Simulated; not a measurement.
## Ni: geometry relaxation (part 1 of 2)

Ni (Fm-3m, 1 atom in the cell), computed with DFT PBEsol, scalar-relativistic, plane waves, PAW, spin-polarised.

The structure was made by swapping elements on the sites of another compound; it need not be a known phase. It belongs to a series of runs on one base structure; here: Cu -> Ni on all its sites, cell and atoms relaxed. Figures and captions count atoms from 1; the log counts them from 0 in places.

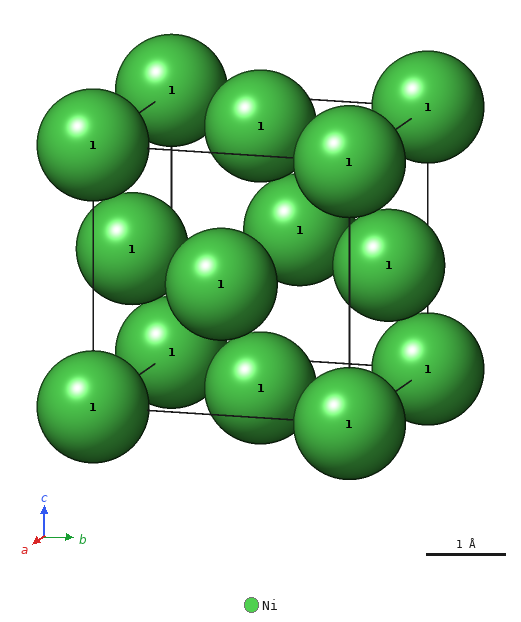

Fig. 1: The starting structure (spheres-only view of the cell 4 times as large as that of the calculation, set on its symmetry axes, seen slightly off an axis; atoms are numbered from 1 in the order of the input).

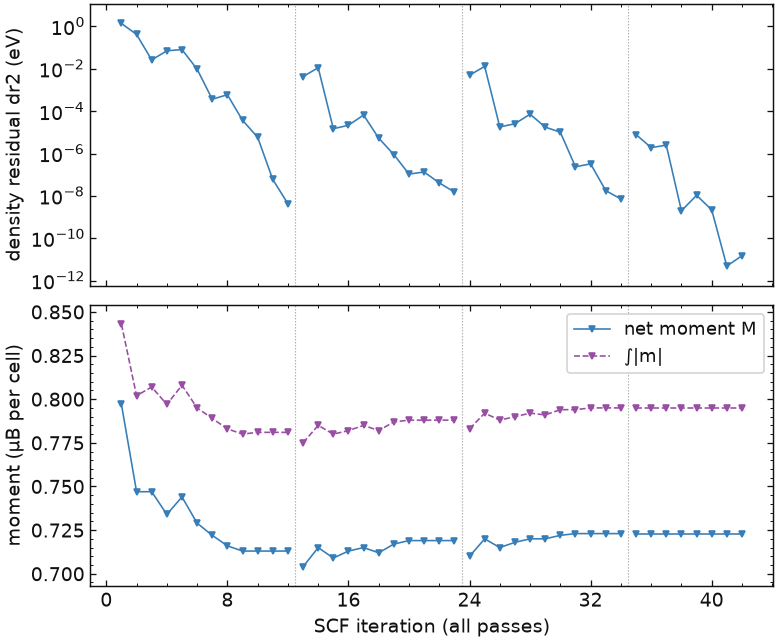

Fig. 2: Convergence of the self-consistent field: density residual dr2 and magnetic moment against the SCF iteration. The dotted lines part the SCF passes of the relaxation: geometry steps, rejected trials and re-solves on a re-selected basis. The passes take 12, 11, 11 and 8 iterations. The net moment stays at 0.7 μB per cell.

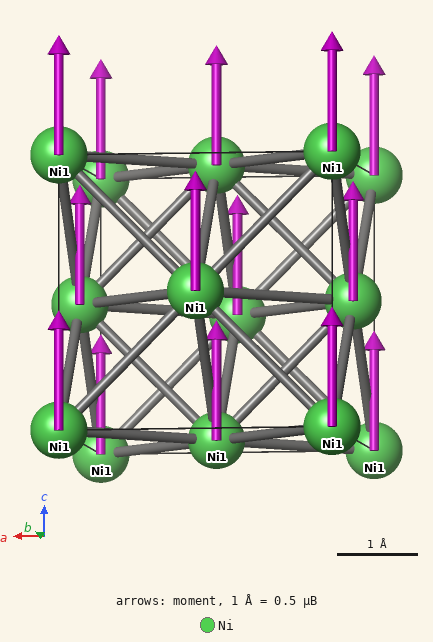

Fig. 3: Magnetic moments of the sites as pink arrows (ball-and-stick view of the cell 4 times as large as that of the calculation, set on its symmetry axes, seen at an oblique angle; atoms are numbered from 1 in the order of the input); small moments hardly show. The run is collinear, so the axis drawn is arbitrary. Site moments: Ni1 (0.76 μB). They are counted near the atoms and needn't add up to the moment of the cell.

The input and output of the run follow.

### Input file
```yaml
crystal:
  lattice:
    - [0.0, 1.7086982769, 1.7086982769]
    - [1.7086982769, 0.0, 1.7086982769]
    - [1.7086982769, 1.7086982769, 0.0]
  atoms:
    - { symbol: Ni, position: [0.0, 0.0, 0.0], spin: 0.8 }
basis:
  ecutwfc: 420
kpoints:
  mp_grid: { grid: [10, 10, 10] }
hamiltonian:
  xc: pbesol
scf:
  occupations: { method: gaussian, width: 0.1 }
output:
  forces: true
  stress: true
  eigenvalues: true
  populations: true
magnetization:
  spin_polarized: true
relax:
  adjacent_minimum: "off"
  f_tol: 0.05
  max_steps: 60
  cell: { stress_tol: 0.5 }
```

Run as:
```bash
dft run input.yaml --threads 1 --pin off --max-ram 2560MiB --backend cpu --events-out ev --progress --plain --runs-dir out
```

### The program's output
```
Engine: dft, aarch64-unknown-linux-gnu
Pseudopotentials: kind: paw
Pseudopotential: Ni, paw, valence charge 18, recommended cutoff 420 eV (normal), Ni.paw
Functional definition: PBEsol
  exchange = pbesol_x
  correlation = pbesol_c
Crystal: 1 atoms, lattice volume = 9.978 Å³
Basis set: ecut = 420 eV, 181 PW (Γ), exchange–correlation on 36×36×36 points (8 copies of the dense FFT grid, shifted against one another)
Bands: 14, of which v1, the nominal top of the filled ones, is band 9 counted from 1 (8 counted from 0)
Symmetry: 48 space group operations
Space group: Fm-3m (ITA 225), of the structure as read, at distance tolerance 2.2e-5 Å
Magnetic group: BNS 225.116 (UNI 1618), of the structure as read, at distance tolerance 2.2e-5 Å
k-points: 47 of 1000
Non-local potential: Ni, projectors of the file, l = 0: 3, l = 1: 2, l = 2: 3, l = 3: 1
PAW form: soft (Blöchl's): semilocal exchange-correlation on the pseudo side does not see the compensation charge
PAW frozen core: Ni, regenerated for the run's functional, and the local potential with it (the file was generated under x = pbe(κ = 0.804, μ = 0.2195149727645171), c = pbe(β = 0.06672455060314922))
PAW one-centre angular grid: Ni, 590 points (default); XC on 64 Gauss nodes
Initial density: superposition of atomic densities (chi_scale 0.1, normalization cell)
Starting moments: Σ|m| = 0.8 μB on 1 of 1 site
Initial wavefunctions: pseudopotential atomic-orbital guess
Functional: x = pbesol(κ = 0.804, μ = 0.12345679012345678), c = pbesol(β = 0.046)
SCF iter   1: F=—  HF=-5804.337010 eV  |F-HF|=—  |Δ(HF+E_count)|=         —  Δρ=1.02e-1 (↑5.27e-2 ↓1.02e-1)  dr2=1.38e0  dr2_m=5.71e-2  M=0.797 μB ∫|m|=0.843 μB  β_m=0.30  ethr=3.10e-3  ⟨swp⟩=5.3  Hψ=6901  notcnv=0
Mixer restart at iter 1: flushing history
preconditioner: auto → none  [metal: Δε(μ)=0.012 eV  Ē_g=16.768 eV  σ=0.100 eV  W_gap=0.07  n_scr=0 (ndim 8)  ℏωp=37.2 eV  f_vac=0.000  D(μ)=1.64/eV (n_scr^D=26)]
SCF iter   2: F=—  HF=-5803.967792 eV  |F-HF|=—  |Δ(HF+E_count)|=   3.69e-1  Δρ=5.86e-2 (↑5.86e-2 ↓3.75e-2)  dr2=4.18e-1  dr2_m=1.49e-2  M=0.747 μB ∫|m|=0.802 μB  β_m=0.25  ethr=3.10e-3  ⟨swp⟩=3.1  Hψ=3242  notcnv=0  defer=43
SCF iter   3: F=—  HF=-5804.172592 eV  |F-HF|=—  |Δ(HF+E_count)|=   2.05e-1  Δρ=2.28e-2 (↑2.28e-2 ↓1.16e-2)  dr2=2.61e-2  dr2_m=1.18e-2  M=0.747 μB ∫|m|=0.807 μB  β_m=0.59  ethr=2.32e-3  ⟨swp⟩=2.5  Hψ=2279  notcnv=0  defer=45
SCF iter   4: F=—  HF=-5804.866947 eV  |F-HF|=—  |Δ(HF+E_count)|=         —  Δρ=1.91e-2 (↑1.91e-2 ↓1.63e-2)  dr2=7.08e-2  dr2_m=3.19e-4  M=0.734 μB ∫|m|=0.797 μB  β_m=0.59  ethr=1.45e-4  ⟨swp⟩=2.3  Hψ=2728  notcnv=0  defer=46
Mixer restart at iter 4: flushing history
SCF iter   5: F=—  HF=-5804.978221 eV  |F-HF|=—  |Δ(HF+E_count)|=   1.11e-1  Δρ=2.21e-2 (↑1.84e-2 ↓2.21e-2)  dr2=8.08e-2  dr2_m=3.58e-4  M=0.744 μB ∫|m|=0.808 μB  β_m=0.42  ethr=1.45e-4  ⟨swp⟩=2.3  Hψ=3044  notcnv=0  defer=40
SCF iter   6: F=—  HF=-5804.938503 eV  |F-HF|=—  |Δ(HF+E_count)|=   3.97e-2  Δρ=6.54e-3 (↑6.04e-3 ↓6.54e-3)  dr2=9.62e-3  dr2_m=5.31e-5  M=0.729 μB ∫|m|=0.795 μB  β_m=0.46  ethr=1.45e-4  ⟨swp⟩=2.4  Hψ=2736  notcnv=0  defer=41
SCF iter   7: F=—  HF=-5804.961767 eV  |F-HF|=—  |Δ(HF+E_count)|=   2.33e-2  Δρ=2.03e-3 (↑5.81e-4 ↓2.03e-3)  dr2=3.66e-4  dr2_m=8.31e-5  M=0.722 μB ∫|m|=0.789 μB  β_m=0.75  ethr=5.34e-5  ⟨swp⟩=2.3  Hψ=2159  notcnv=0  defer=49
SCF iter   8: F=—  HF=-5804.964430 eV  |F-HF|=—  |Δ(HF+E_count)|=   2.66e-3  Δρ=2.22e-3 (↑1.00e-3 ↓2.22e-3)  dr2=5.96e-4  dr2_m=4.06e-5  M=0.716 μB ∫|m|=0.783 μB  β_m=0.75  ethr=2.03e-6  ⟨swp⟩=1.2  Hψ=1397  notcnv=0  defer=48
SCF iter   9: F=—  HF=-5804.964762 eV  |F-HF|=—  |Δ(HF+E_count)|=   3.32e-4  Δρ=9.15e-4 (↑1.83e-4 ↓9.15e-4)  dr2=3.72e-5  dr2_m=2.48e-5  M=0.713 μB ∫|m|=0.780 μB  β_m=0.74  ethr=2.03e-6  ⟨swp⟩=2.1  Hψ=1845  notcnv=0  defer=49
SCF iter  10: F=—  HF=-5804.964772 eV  |F-HF|=—  |Δ(HF+E_count)|=   1.03e-5  Δρ=2.41e-4 (↑8.55e-5 ↓2.41e-4)  dr2=5.85e-6  dr2_m=6.32e-7  M=0.713 μB ∫|m|=0.781 μB  β_m=0.76  ethr=2.07e-7  ⟨swp⟩=1.7  Hψ=1622  notcnv=0  defer=49
SCF iter  11: F=—  HF=-5804.964773 eV  |F-HF|=—  |Δ(HF+E_count)|=   9.82e-7  Δρ=1.78e-5 (↑1.51e-5 ↓1.78e-5)  dr2=5.94e-8  dr2_m=1.90e-10  M=0.713 μB ∫|m|=0.781 μB  β_m=0.88  ethr=3.25e-8  ⟨swp⟩=2.3  Hψ=1706  notcnv=0  defer=49
SCF iter  12: F=-5804.964773 eV  HF=-5804.964773 eV  |F-HF|=3.29e-9  |Δ(HF+E_count)|=   1.46e-8  Δρ=6.11e-6 (↑2.42e-6 ↓6.11e-6)  dr2=4.28e-9  dr2_m=3.34e-10  M=0.713 μB ∫|m|=0.781 μB  ethr=3.30e-10  ⟨swp⟩=4.3  Hψ=5187  notcnv=0
SCF 1 converged in 12 iterations: F = -5804.964773 eV  dr2 = 4.28e-9
  greatest PAW one-centre occupation: 1.001 electrons in one spin orbital (limit 2), on the Ni atom at site 0 (counted from 0), in its partial waves of l = 1
relax step   1: F+E_penalty+E_count = -5804.96477296 eV  Δ(F+E_penalty+E_count) = +0.000e0 eV  max|allowed force component| = 0.000e0 eV/Å  Δτ_max = 0.0000 Å  P = +10.847 GPa  Ω = 9.978 Å³  (12 SCF iters, dr2 threshold 1.00e-7 eV, accepted)
Crystal: 1 atoms, lattice volume = 10.173 Å³
Initial density: handed on by an earlier stage of this run
Starting moments: Σ|m| = 0.8 μB on 1 of 1 site; this step starts from the density that it was given
Initial wavefunctions: those handed on with the density
iter 1 solved again at ethr=2.42e-5 eV; its pass at ethr=3.10e-3 eV (dr2=4.35e-3 eV) is discarded
SCF iter   1: F=—  HF=-5804.975047 eV  |F-HF|=—  |Δ(HF+E_count)|=         —  Δρ=5.70e-3 (↑2.75e-3 ↓5.70e-3)  dr2=4.25e-3  dr2_m=2.20e-4  M=0.704 μB ∫|m|=0.775 μB  β_m=0.65  ethr=2.42e-5  ⟨swp⟩=1.5  Hψ=8283  notcnv=0
preconditioner: auto → none  [metal: Δε(μ)=0.005 eV  Ē_g=17.640 eV  σ=0.100 eV  W_gap=0.03  n_scr=0 (ndim 8)  ℏωp=36.8 eV  f_vac=0.000  D(μ)=1.67/eV (n_scr^D=26)]
SCF iter   2: F=—  HF=-5804.977531 eV  |F-HF|=—  |Δ(HF+E_count)|=   2.48e-3  Δρ=8.31e-3 (↑6.39e-3 ↓8.31e-3)  dr2=1.13e-2  dr2_m=1.02e-4  M=0.715 μB ∫|m|=0.785 μB  β_m=0.27  ethr=2.36e-5  ⟨swp⟩=2.1  Hψ=2508  notcnv=0  recentre
SCF iter   3: F=—  HF=-5804.973873 eV  |F-HF|=—  |Δ(HF+E_count)|=   3.66e-3  Δρ=4.22e-4 (↑2.80e-4 ↓4.22e-4)  dr2=1.48e-5  dr2_m=5.78e-6  M=0.709 μB ∫|m|=0.780 μB  β_m=0.41  ethr=2.36e-5  ⟨swp⟩=2.4  Hψ=2375  notcnv=0
SCF iter   4: F=—  HF=-5804.974259 eV  |F-HF|=—  |Δ(HF+E_count)|=   3.86e-4  Δρ=6.36e-4 (↑1.36e-4 ↓6.36e-4)  dr2=2.16e-5  dr2_m=1.05e-5  M=0.713 μB ∫|m|=0.782 μB  β_m=0.71  ethr=8.22e-8  ⟨swp⟩=2.0  Hψ=2292  notcnv=0
SCF iter   5: F=—  HF=-5804.974522 eV  |F-HF|=—  |Δ(HF+E_count)|=   2.63e-4  Δρ=9.78e-4 (↑1.81e-4 ↓9.78e-4)  dr2=6.54e-5  dr2_m=1.99e-5  M=0.715 μB ∫|m|=0.785 μB  β_m=0.06  ethr=8.22e-8  ⟨swp⟩=2.3  Hψ=1741  notcnv=0  recentre
SCF iter   6: F=—  HF=-5804.974222 eV  |F-HF|=—  |Δ(HF+E_count)|=   3.00e-4  Δρ=1.93e-4 (↑1.93e-4 ↓1.47e-4)  dr2=5.31e-6  dr2_m=8.76e-7  M=0.712 μB ∫|m|=0.782 μB  β_m=0.48  ethr=8.22e-8  ⟨swp⟩=1.0  Hψ=1316  notcnv=0
SCF iter   7: F=—  HF=-5804.974686 eV  |F-HF|=—  |Δ(HF+E_count)|=   4.64e-4  Δρ=7.74e-5 (↑4.46e-5 ↓7.74e-5)  dr2=8.91e-7  dr2_m=4.70e-8  M=0.717 μB ∫|m|=0.787 μB  β_m=0.67  ethr=2.95e-8  ⟨swp⟩=2.2  Hψ=2244  notcnv=0
SCF iter   8: F=—  HF=-5804.974708 eV  |F-HF|=—  |Δ(HF+E_count)|=   2.25e-5  Δρ=4.76e-5 (↑1.52e-5 ↓4.76e-5)  dr2=1.07e-7  dr2_m=7.80e-8  M=0.719 μB ∫|m|=0.788 μB  β_m=0.83  ethr=4.95e-9  ⟨swp⟩=2.0  Hψ=2192  notcnv=0
SCF iter   9: F=—  HF=-5804.974708 eV  |F-HF|=—  |Δ(HF+E_count)|=   2.32e-7  Δρ=4.97e-5 (↑8.77e-6 ↓4.97e-5)  dr2=1.34e-7  dr2_m=6.58e-8  M=0.719 μB ∫|m|=0.788 μB  β_m=0.79  ethr=5.95e-10  ⟨swp⟩=2.2  Hψ=1913  notcnv=0
SCF iter  10: F=—  HF=-5804.974708 eV  |F-HF|=—  |Δ(HF+E_count)|=   2.40e-7  Δρ=2.75e-5 (↑4.78e-6 ↓2.75e-5)  dr2=4.11e-8  dr2_m=2.00e-8  M=0.719 μB ∫|m|=0.788 μB  β_m=0.89  ethr=5.95e-10  ⟨swp⟩=2.2  Hψ=1705  notcnv=0
SCF iter  11: F=-5804.974708 eV  HF=-5804.974708 eV  |F-HF|=1.16e-8  |Δ(HF+E_count)|=   7.74e-8  Δρ=1.38e-5 (↑3.11e-6 ↓1.38e-5)  dr2=1.52e-8  dr2_m=3.44e-9  M=0.719 μB ∫|m|=0.788 μB  ethr=2.28e-10  ⟨swp⟩=2.8  Hψ=4287  notcnv=0
SCF 2 converged in 11 iterations: F = -5804.974708 eV  dr2 = 1.52e-8
relax step   2: F+E_penalty+E_count = -5804.97470809 eV  Δ(F+E_penalty+E_count) = -9.935e-3 eV  max|allowed force component| = 0.000e0 eV/Å  Δτ_max = 0.0000 Å  P = +5.636 GPa  Ω = 10.173 Å³  energy of the carried Pulay correction = -7.816e-5 eV  (11 SCF iters, dr2 threshold 1.00e-7 eV, accepted)
Crystal: 1 atoms, lattice volume = 10.394 Å³
iter 1 solved again at ethr=2.84e-5 eV; its pass at ethr=3.10e-3 eV (dr2=5.11e-3 eV) is discarded
```

Cost: the PBEsol cell relaxation behind this took 6 s on one thread of Arm Neoverse V2, with a peak memory of 0.27 GiB. The host was shared with other jobs. The program was a development build.
